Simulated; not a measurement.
# Electron–phonon scattering in ScAl3 (Pm-3m), part 3 of 4

How good a conductor is ScAl3 (Pm-3m) when only phonons scatter, and how much computing does the answer need?

DFT PBE, scalar-relativistic, plane waves, PAW.

So far. Step 3 (Phonons: q 2×2×2, k 4×4×4): Among the solved wavevectors the lowest mode, translations apart, is -77.2 cm⁻¹, imaginary. Step 4 (Phonons by linear response: q 2×2×2, k 6×6×6): Among the solved wavevectors the lowest mode, translations apart, is 136 cm⁻¹, so these are real on this k mesh. The relaxed cell has a = 4.106 Å (conventional setting).

### Step 5. Electron–phonon run: q 2×2×2, k 6×6×6, scattering 8×8×8

Phonons, couplings and the Boltzmann equation in one run.

File input.yaml:

```yaml
crystal:
  lattice:
    - [4.1063592485, 0.0, 0.0]
    - [0.0, 4.1063592485, 0.0]
    - [0.0, 0.0, 4.1063592485]
  atoms:
    - { symbol: Sc, position: [0.0, 0.0, 0.0] }
    - { symbol: Al, position: [0.5, 0.0, 0.5] }
    - { symbol: Al, position: [0.0, 0.5, 0.5] }
    - { symbol: Al, position: [0.5, 0.5, 0.0] }
kpoints:
  mp_grid: { grid: [6, 6, 6] }
hamiltonian:
  xc: pbe
scf:
  occupations: { method: methfessel_paxton, width: 0.2 }
output:
  eigenvalues: true
phonons:
  method: dfpt
  qmesh: [2, 2, 2]
  temperatures: { t_max: 1000, t_step: 50 }
  qpath:
    path:
      - [[0.0, 0.0, 0.0], [0.0, 0.5, 0.0], [0.5, 0.5, 0.0], [0.0, 0.0, 0.0], [0.5, 0.5, 0.5], [0.0, 0.5, 0.0]]
      - [[0.5, 0.5, 0.5], [0.5, 0.5, 0.0]]
    npoints: 10
  electrical_resistivity:
    mesh: [8, 8, 8]
    temperatures: [20.0, 50.0, 77.0, 100.0, 150.0, 200.0, 300.0, 400.0, 600.0, 800.0]
  superconductivity: { mesh: [8, 8, 8] }
```

Launch:

```console
$ dft run input.yaml --threads 4 --pin off --max-ram 10240MiB --backend cpu --events-out ev --progress --plain --runs-dir out
```

Numbers of over 12 decimals in the logs are rounded to 6 here.

What it wrote:

```text
[...]
Crystal: 4 atoms, lattice volume = 69.242 Å³
Basis set: ecut = 420 eV, 1357 PW (Γ), exchange–correlation on 60×60×60 points (8 copies of the dense FFT grid, shifted against one another)
Bands: 14, of which v1, the nominal top of the filled ones, is band 10 counted from 1 (9 counted from 0)
Symmetry: 48 space group operations
k-points: 20 of 216
[...]
SCF iter   1: F=—  HF=-3750.123058 eV  |F-HF|=—  |Δ(HF+E_count)|=         —  Δρ=2.35e-3  dr2=1.04e-2  ethr=1.77e-3  ⟨swp⟩=5.5  Hψ=3524  notcnv=0
[...]
SCF iter   8: F=-3750.120802 eV  HF=-3750.120802 eV  |F-HF|=0.00e0  |Δ(HF+E_count)|=  1.41e-11  S|Δr|=    0.00e0  Δρ=3.21e-8  dr2=4.86e-13  ethr=1.00e-12  ⟨swp⟩=7.2  Hψ=1818  notcnv=0
SCF 1 converged in 8 iterations: F = -3750.120802 eV  dr2 = 4.86e-13
[...]
SCF iter   2: F=-3750.120802 eV  HF=-3750.120802 eV  |F-HF|=4.55e-13  |Δ(HF+E_count)|=   9.05e-8  S|Δr|=    0.00e0  Δρ=6.54e-8  dr2=2.33e-12  ethr=1.00e-12  ⟨swp⟩=3.8  Hψ=863  notcnv=0
SCF 2 converged in 2 iterations: F = -3750.120802 eV  dr2 = 2.33e-12
[...]
Bands: 18, of which v1, the nominal top of the filled ones, is band 10 counted from 1 (9 counted from 0)
SCF iter   1: F=—  HF=-3750.123058 eV  |F-HF|=—  |Δ(HF+E_count)|=         —  Δρ=2.35e-3  dr2=1.04e-2  ethr=1.77e-3  ⟨swp⟩=5.5  Hψ=1961  notcnv=0
[...]
SCF iter   8: F=-3750.120802 eV  HF=-3750.120802 eV  |F-HF|=0.00e0  |Δ(HF+E_count)|=  1.41e-11  S|Δr|=    0.00e0  Δρ=3.20e-8  dr2=4.91e-13  ethr=1.00e-12  ⟨swp⟩=1.0  Hψ=797  notcnv=0
SCF 3 converged in 8 iterations: F = -3750.120802 eV  dr2 = 4.91e-13
[...]
SCF converged after 8 iterations
[...]
Free energy (F): -3750.120802 eV
[...]
Internal energy: -3750.114598 eV  (E = F + TS)
E sigma→0 (E₀):  -3750.119251 eV
Entropy (-TS):   -0.006204 eV (-1.551 meV/atom)
Fermi energy:    9.225016 eV
[...]
--- Band table (eV; the first three rows and the last of 20) ---
  k-point 0: bands = [... 6 lower, 6.4923, 7.2961, 7.2961, 7.2961, 10.3662, 10.3915, 10.3915, 10.3915, ... 4 higher]
  k-point 1: bands = [... 6 lower, 6.6910, 7.3288, 7.3288, 8.2504, 10.2589, 10.2589, 10.4668, 11.2662, ... 4 higher]
  k-point 2: bands = [... 6 lower, 7.2239, 7.3860, 7.3860, 9.3757, 10.1033, 10.1033, 10.6299, 10.6942, ... 4 higher]
  k-point 19: bands = [... 6 lower, 4.3271, 4.6931, 6.1537, 6.1537, 6.1537, 10.0202, 11.6764, 11.6764, ... 4 higher]
[...]
ASR residual: 5.141e-5 → 0.000e0 eV/Å²; symmetrization residual: 9.469e-8 eV/Å²
  ASR residual per site (eV/Å²): 1.06e-5 5.14e-5 5.14e-5 5.14e-5
[...]
--- Phonons (arbitrary-q DFPT): 4 irreducible q on the 2×2×2 mesh ---
[...]
interpolated dispersion: 62 rows × 12 modes
[...]
--- Electrical resistivity: potentials and phonons of a 2×2×2 supercell ---
  scattering by harmonic phonons alone, with no dipole-dipole term; scattering by other electrons, impurities, surfaces and spin disorder is left out, and so is spin–orbit coupling
  the resistivity is that of a variational response, whose dependence on the energy is improved iteratively
  at the Fermi level of each mesh (of a tensor a third of its trace):
           mesh   spin    states/(eV spin)  plasma energy (eV)         λ      λ_tr    ħω_log (meV)
          8×8×8                     0.6656              5.4023    0.2174    0.2248          27.758
          4×4×4                     1.3954              4.5222    0.4456    0.5071          28.189
  resistivity on the deck's mesh, µΩ·cm:
     T (K)       trace/3  mesh converged            xx            yy            zz    lowest order   relaxation time
     20.00     8.9417e-4              no     8.9417e-4     8.9417e-4     8.9417e-4       2.0221e-3         1.3879e-3
     50.00     9.4051e-2              no     9.4051e-2     9.4051e-2     9.4051e-2       1.5073e-1         1.0651e-1
     77.00     5.1960e-1              no     5.1960e-1     5.1960e-1     5.1960e-1       6.9896e-1         5.4136e-1
    100.00      1.1837e0              no      1.1837e0      1.1837e0      1.1837e0        1.4307e0          1.2066e0
    150.00      3.0994e0              no      3.0994e0      3.0994e0      3.0994e0        3.3618e0          3.1307e0
    200.00      5.1331e0              no      5.1331e0      5.1331e0      5.1331e0        5.3773e0          5.1852e0
    300.00      8.9896e0              no      8.9896e0      8.9896e0      8.9896e0        9.2454e0          9.0892e0
    400.00      1.2569e1              no      1.2569e1      1.2569e1      1.2569e1        1.2871e1          1.2712e1
    600.00      1.9237e1              no      1.9237e1      1.9237e1      1.9237e1        1.9660e1          1.9454e1
    800.00      2.5588e1              no      2.5588e1      2.5588e1      2.5588e1        2.6132e1          2.5865e1
  mean free path at 20 K (of a tensor a third of its trace): 262559 nm by what each carries, 159550 by the Fermi surface alone
  Hall coefficient in a weak field at 20 K (a third of the trace): -4.320e-10 m³/C (how far it moves between the two finest meshes is not known); by each state's relaxation time: -8.194e-10 m³/C; by a constant relaxation time: -2.767e-10 m³/C
[...]
the resistivity times a path that all electrons share, by the Fermi surface of the deck's mesh alone (a third of the trace): 1.427e-15 Ω·m²
  not converged in the mesh (λ; λ_tr; the resistivity at 20 K by 57.65 %; the resistivity at 50 K by 219.99 %; the resistivity at 77 K by 206.38 %; the resistivity at 100 K by 196.62 %; the resistivity at 150 K by 179.68 %; the resistivity at 200 K by 160.83 %; the resistivity at 300 K by 129.40 %; the resistivity at 400 K by 110.14 %; the resistivity at 600 K by 88.55 %; the resistivity at 800 K by 75.75 %): between [...]
  vibrations of 8 cells: unjudged by the run; compare a larger repeat
  the changes of the potential over all sites missed a rigid shift's by 0.00 % (the site terms' by 0.03 %)
  at the force constants' own smearing the fine mesh and the k-points of their solves give squared frequencies that differ by 17.9 % of the larger at the most, at (0, 0, -0.5)
--- Superconductivity: potentials and phonons of a 2×2×2 supercell ---
           mesh         λ    ħω_log (meV)  μ* declared at (meV)
          8×8×8    0.2174          27.758               30.071
          4×4×4    0.4456          28.189               30.319
  λ by the species' shares of the modes' patterns: Sc 0.0601, Al 0.1573
  with the Fermi level up to 41.7 meV (the hardest mode) off, states and modes as they are: density of states 0.6622 to 1.0064 /eV of one spin and cell, λ 0.2138 to 0.3417
  transition temperature on the deck's mesh (K), isotropic and anisotropic, restricted to the Fermi surface (FSR) and over the full bandwidth (FBW), and the last with the density of states resolved in a narrower window:
        μ*   McMillan   Allen–Dynes      iso. FSR      iso. FBW    aniso. FSR    aniso. FBW  narrow window
      0.08      0.012         0.012    none_found    none_found    none_found    none_found     none_found
      0.10      0.001         0.001    none_found    none_found    none_found    none_found     none_found
      0.12      0.000         0.000    none_found    none_found    none_found    none_found     none_found
      0.13      0.000         0.000    none_found    none_found    none_found    none_found     none_found
      0.14      0.000         0.000    none_found    none_found    none_found    none_found     none_found
      0.16      0.000         0.000    none_found    none_found    none_found    none_found     none_found
      0.20          -             -    none_found    none_found    none_found    none_found     none_found
  none_found: no transition down to 0.1 K
  isotope coefficients −∂ln Tc/∂ln M under μ* = 0.13, the force constants as they are, of the isotropic transitions restricted to the Fermi surface and over the full bandwidth: Sc - and -, Al - and -
  not converged in the mesh (λ, the transition temperature): between neighbouring meshes, the two finest first, λ moves by 105.01 % and the anisotropic transition temperature over the full bandwidth at μ* = 0.13 by (not known); converged means that the two finest part by at most 2.00 % and 5.00 %
  vibrations of 8 cells: unjudged by the run; compare a larger repeat
[...]
```

Wall time 2 min (4 threads of Arm Neoverse V2, shared host); peak memory 2.9 GiB.

Numbers from this step:

* resistivity at 300 K: 8.99 μΩ cm
* coupling constant λ: 0.2174
* density of states at the Fermi level: 0.6656 states/eV a spin and cell
* log mean phonon energy ħω_log: 27.76 meV
* transport coupling constant λ_tr: 0.2248, 0.2248, 0.2248 (xx, yy, zz)
* Drude plasma energy: 5.402, 5.402, 5.402 eV (xx, yy, zz)
* resistivity times mean free path: 14.27, 14.27, 14.27 × 10⁻¹⁶ Ω m² (xx, yy, zz)
* second-moment phonon energy ħω₂: 30.07 meV

Some points of the scattering mesh along the symmetry lines, up to three branches each (those of largest λ), at most 39 rows; the frequencies are those of the scattering step, which can differ from the solved and plainly interpolated ones; single rows converge slowly. Mode couplings:

```
   q1     q2     q3  branch  ħω (meV)     λ_q  half width (meV)
0.125    0.5      0       5     27.49  0.0228            0.0359
0.125    0.5      0       6     29.72  0.0357            0.0659
0.125    0.5      0       9     33.97  0.0257            0.0621
 0.25   0.25      0       3     24.62   0.026             0.033
 0.25   0.25      0       5     28.12  0.0387             0.064
 0.25   0.25      0      10     37.52  0.0318            0.0935
0.375  0.375  0.375       1     19.82  0.0107            0.0088
0.375  0.375  0.375       5     23.35  0.0356            0.0406
0.375  0.375  0.375       9     33.41   0.028            0.0655
    0    0.5      0       1     21.28  0.0347            0.0329
    0    0.5      0       2     21.28  0.0347            0.0329
    0    0.5      0       5     28.55  0.0616             0.105
  0.5    0.5      0       7     30.37  0.0518               0.1
  0.5    0.5      0       8     30.37  0.0518               0.1
  0.5    0.5      0       9     31.18  0.0948             0.193
```

Some states were left unconverged by the eigensolver. By its own test the run is not converged in the mesh. λ = 0.217 and 8.99 μΩ cm at 300 K. The run's own test puts 129 % between its two finest meshes on the component of the resistivity at 300 K that moves most, so it is not converged. By the run's own test λ moves by 105 % between its two finest scattering meshes.

### Step 6. Coupling and resistivity: q 2×2×2, k 6×6×6, scattering 12×12×12

The next rung changes the scattering mesh, which samples the Fermi surface.

Changes to input.yaml since step 5:

```diff
@@ -28,4 +28,4 @@
   electrical_resistivity:
-    mesh: [8, 8, 8]
+    mesh: [12, 12, 12]
     temperatures: [20.0, 50.0, 77.0, 100.0, 150.0, 200.0, 300.0, 400.0, 600.0, 800.0]
-  superconductivity: { mesh: [8, 8, 8] }
+  superconductivity: { mesh: [12, 12, 12] }
```

What it wrote:

```text
[...]
Crystal: 4 atoms, lattice volume = 69.242 Å³
Basis set: ecut = 420 eV, 1357 PW (Γ), exchange–correlation on 60×60×60 points (8 copies of the dense FFT grid, shifted against one another)
Bands: 14, of which v1, the nominal top of the filled ones, is band 10 counted from 1 (9 counted from 0)
Symmetry: 48 space group operations
k-points: 20 of 216
[...]
SCF iter   1: F=—  HF=-3750.123058 eV  |F-HF|=—  |Δ(HF+E_count)|=         —  Δρ=2.35e-3  dr2=1.04e-2  ethr=1.77e-3  ⟨swp⟩=5.5  Hψ=3524  notcnv=0
[...]
SCF iter   8: F=-3750.120802 eV  HF=-3750.120802 eV  |F-HF|=0.00e0  |Δ(HF+E_count)|=  1.41e-11  S|Δr|=    0.00e0  Δρ=3.21e-8  dr2=4.86e-13  ethr=1.00e-12  ⟨swp⟩=7.2  Hψ=1818  notcnv=0
SCF 1 converged in 8 iterations: F = -3750.120802 eV  dr2 = 4.86e-13
[...]
SCF iter   2: F=-3750.120802 eV  HF=-3750.120802 eV  |F-HF|=4.55e-13  |Δ(HF+E_count)|=   9.05e-8  S|Δr|=    0.00e0  Δρ=6.54e-8  dr2=2.33e-12  ethr=1.00e-12  ⟨swp⟩=3.8  Hψ=863  notcnv=0
SCF 2 converged in 2 iterations: F = -3750.120802 eV  dr2 = 2.33e-12
[...]
Bands: 18, of which v1, the nominal top of the filled ones, is band 10 counted from 1 (9 counted from 0)
SCF iter   1: F=—  HF=-3750.123058 eV  |F-HF|=—  |Δ(HF+E_count)|=         —  Δρ=2.35e-3  dr2=1.04e-2  ethr=1.77e-3  ⟨swp⟩=5.5  Hψ=1961  notcnv=0
[...]
SCF iter   8: F=-3750.120802 eV  HF=-3750.120802 eV  |F-HF|=0.00e0  |Δ(HF+E_count)|=  1.41e-11  S|Δr|=    0.00e0  Δρ=3.20e-8  dr2=4.91e-13  ethr=1.00e-12  ⟨swp⟩=1.0  Hψ=797  notcnv=0
SCF 3 converged in 8 iterations: F = -3750.120802 eV  dr2 = 4.91e-13
[...]
SCF converged after 8 iterations
[...]
Free energy (F): -3750.120802 eV
[...]
Internal energy: -3750.114598 eV  (E = F + TS)
E sigma→0 (E₀):  -3750.119251 eV
Entropy (-TS):   -0.006204 eV (-1.551 meV/atom)
Fermi energy:    9.225016 eV
[...]
--- Band table (eV; the first three rows and the last of 20) ---
  k-point 0: bands = [... 6 lower, 6.4923, 7.2961, 7.2961, 7.2961, 10.3662, 10.3915, 10.3915, 10.3915, ... 4 higher]
  k-point 1: bands = [... 6 lower, 6.6910, 7.3288, 7.3288, 8.2504, 10.2589, 10.2589, 10.4668, 11.2662, ... 4 higher]
  k-point 2: bands = [... 6 lower, 7.2239, 7.3860, 7.3860, 9.3757, 10.1033, 10.1033, 10.6299, 10.6942, ... 4 higher]
  k-point 19: bands = [... 6 lower, 4.3271, 4.6931, 6.1537, 6.1537, 6.1537, 10.0202, 11.6764, 11.6764, ... 4 higher]
[...]
ASR residual: 5.141e-5 → 0.000e0 eV/Å²; symmetrization residual: 9.469e-8 eV/Å²
  ASR residual per site (eV/Å²): 1.06e-5 5.14e-5 5.14e-5 5.14e-5
[...]
--- Phonons (arbitrary-q DFPT): 4 irreducible q on the 2×2×2 mesh ---
[...]
interpolated dispersion: 62 rows × 12 modes
[...]
--- Electrical resistivity: potentials and phonons of a 2×2×2 supercell ---
[...]
at the Fermi level of each mesh (of a tensor a third of its trace):
[...]
12×12×12                     0.6657              5.7246    0.2142    0.2198          27.978
          6×6×6                     0.6848              5.4137    0.2358    0.2432          27.497
          3×3×3                     1.0736              5.3856    0.3310    0.3753          27.220
  resistivity on the deck's mesh, µΩ·cm:
[...]
20.00     8.4044e-4              no     8.4044e-4     8.4044e-4     8.4044e-4       1.5516e-3         1.3900e-3
     50.00     7.7208e-2              no     7.7208e-2     7.7208e-2     7.7208e-2       1.2608e-1         8.8037e-2
     77.00     4.2369e-1              no     4.2369e-1     4.2369e-1     4.2369e-1       5.8298e-1         4.4128e-1
    100.00     9.6621e-1              no     9.6621e-1     9.6621e-1     9.6621e-1        1.1862e0         9.8244e-1
    150.00      2.5392e0              no      2.5392e0      2.5392e0      2.5392e0        2.7610e0          2.5601e0
    200.00      4.2168e0              no      4.2168e0      4.2168e0      4.2168e0        4.3971e0          4.2567e0
    300.00      7.4248e0              no      7.4248e0      7.4248e0      7.4248e0        7.5661e0          7.5092e0
    400.00      1.0463e1              no      1.0463e1      1.0463e1      1.0463e1        1.0606e1          1.0588e1
    600.00      1.6321e1              no      1.6321e1      1.6321e1      1.6321e1        1.6506e1          1.6515e1
    800.00      2.2088e1              no      2.2088e1      2.2088e1      2.2088e1        2.2334e1          2.2340e1
[...]
vibrations of 8 cells: unjudged by the run; compare a larger repeat
[...]
--- Superconductivity: potentials and phonons of a 2×2×2 supercell ---
           mesh         λ    ħω_log (meV)  μ* declared at (meV)
       12×12×12    0.2142          27.978               30.235
          6×6×6    0.2358          27.497               29.846
          3×3×3    0.3310          27.220               29.245
  λ by the species' shares of the modes' patterns: Sc 0.0582, Al 0.1560
[...]
0.08      0.010         0.010    none_found    none_found    none_found    none_found     none_found
      0.10      0.001         0.001    none_found    none_found    none_found    none_found     none_found
      0.12      0.000         0.000    none_found    none_found    none_found    none_found     none_found
      0.13      0.000         0.000    none_found    none_found    none_found    none_found     none_found
      0.14      0.000         0.000    none_found    none_found    none_found    none_found     none_found
      0.16      0.000         0.000    none_found    none_found    none_found    none_found     none_found
      0.20          -             -    none_found    none_found    none_found    none_found     none_found
  none_found: no transition down to 0.1 K
[...]
not converged in the mesh (λ): between neighbouring meshes, the two finest first, λ moves by 10.10 % and 40.39 % and the anisotropic transition temperature over the full bandwidth at μ* = 0.13 by nothing (neither mesh has one) and (not known); converged means that the two finest part by at most 2.00 % and 5.00 %
  vibrations of 8 cells: unjudged by the run; compare a larger repeat
[...]
```

The job ended after 2.1 min (4 threads; peak memory 2.9 GiB; 8.1 min of CPU time).

This step gave:

```yaml
resistivity_at_300_k: 7.425 μΩ cm
coupling_constant_lambda: 0.2142
density_of_states_at_the_fermi_level: 0.6657 states/eV a spin and cell
log_mean_phonon_energy_omega_log: 27.98 meV
transport_coupling_constant_lambda_tr: 0.2198, 0.2198, 0.2198 (xx, yy, zz)
drude_plasma_energy: 5.725, 5.725, 5.725 eV (xx, yy, zz)
resistivity_times_mean_free_path: 13.05, 13.05, 13.05 × 10⁻¹⁶ Ω m² (xx, yy, zz)
second_moment_phonon_energy_omega: 30.23 meV
```

Solved on the 2×2×2 mesh alone; all other wavevectors are interpolated. Phonon branches along the path, in cm⁻¹:

```
    point  branch 1  branch 2  branch 3  branch 4  branch 9  branch 10  branch 11  branch 12
        Γ         0         0         0       230       253        330        330        330
        X       172       172       179       179       270        270        304        304
        M       161       179       179       216       243        302        302        302
        Γ         0         0         0       230       253        330        330        330
        R       136       136       174       174       260        326        326        326
        X       172       172       179       179       270        270        304        304
jump to R       136       136       174       174       260        326        326        326
        M       161       179       179       216       243        302        302        302
```

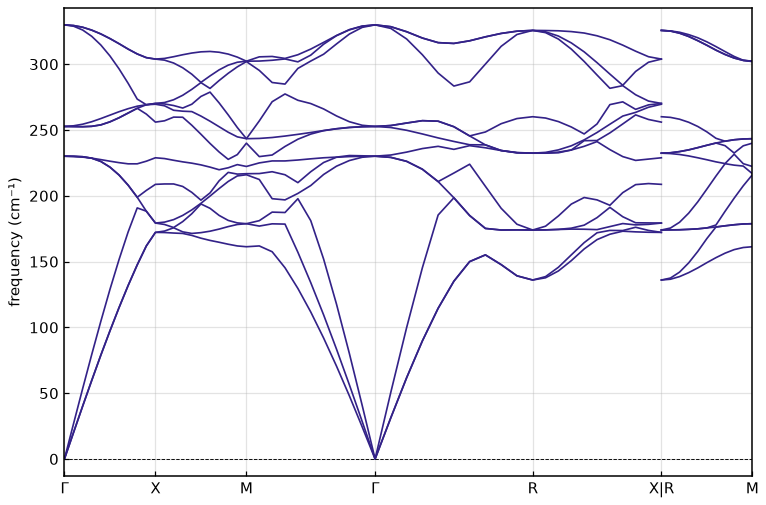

Phonon branches along the path.

The Eliashberg function α²F has structure finer than the step of the table below, so its rows give means over 2.5 meV, whole bins alone (the curve runs from 0.163 to 41.5 meV). Peaks (meV: height): α²F 22.29: 0.144, 31.41: 0.321, 32.71: 0.279, 35.96: 0.209, 39.54: 0.297; α²F tr 20.02: 0.0786, 22.29: 0.208, 31.41: 0.305, 32.71: 0.304, 35.96: 0.224, 39.54: 0.263.

The Eliashberg function α²F by phonon energy; means over each step:

```
phonon energy (meV)      α²F   α²F tr
                2.5   2.0e-5        0
                5.0   4.6e-4   1.4e-4
                7.5  0.00208   9.6e-4
               10.0  0.00572  0.00332
               12.5   0.0103  0.00728
               15.0   0.0144   0.0131
               17.5   0.0227   0.0251
               20.0   0.0443   0.0515
               22.5   0.0895    0.120
               25.0    0.112    0.131
               27.5   0.0970   0.0969
               30.0    0.143    0.133
               32.5    0.232    0.239
               35.0    0.113    0.121
               37.5    0.193    0.183
               40.0    0.173    0.153
```

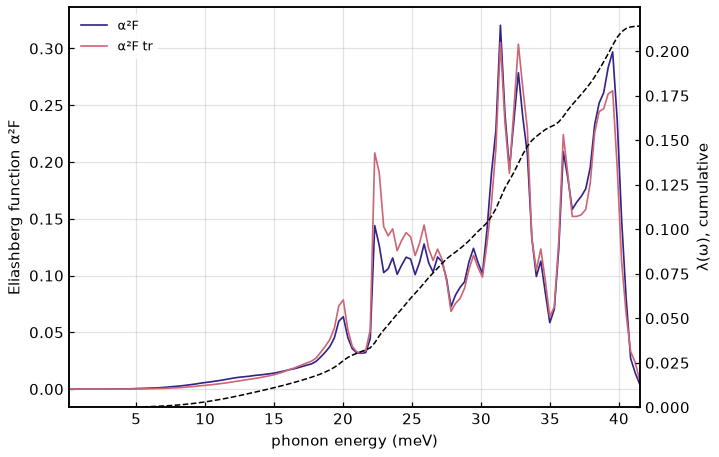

Eliashberg function α²F, plotted against phonon energy. The dashed line is the running λ.

Phonon-limited, linearised Boltzmann equation on a 12x12x12 mesh. Table of resistivity, along x by temperature:

```
temperature (K)  resistivity, along x (μΩ cm)
             20                        8.4e-4
             50                        0.0772
             77                         0.424
            100                         0.966
            150                          2.54
            200                          4.22
            300                          7.42
            400                          10.5
            600                          16.3
            800                          22.1
```

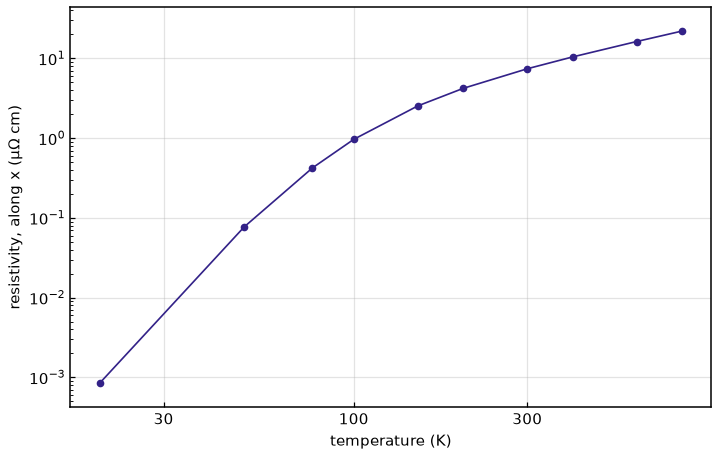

Resistivity, along x against temperature.

(Continued in part 4 of 4.)

[Logs are printed without paths, hosts, clocks, repeated set-up lines and the standing remarks that a program may print on its own settings, such as how far it seeks lower states.]

[Hosts, paths, dates, database ids (printed as entryN), source tags and the programs' standing remarks are cut or masked in the printed files.]
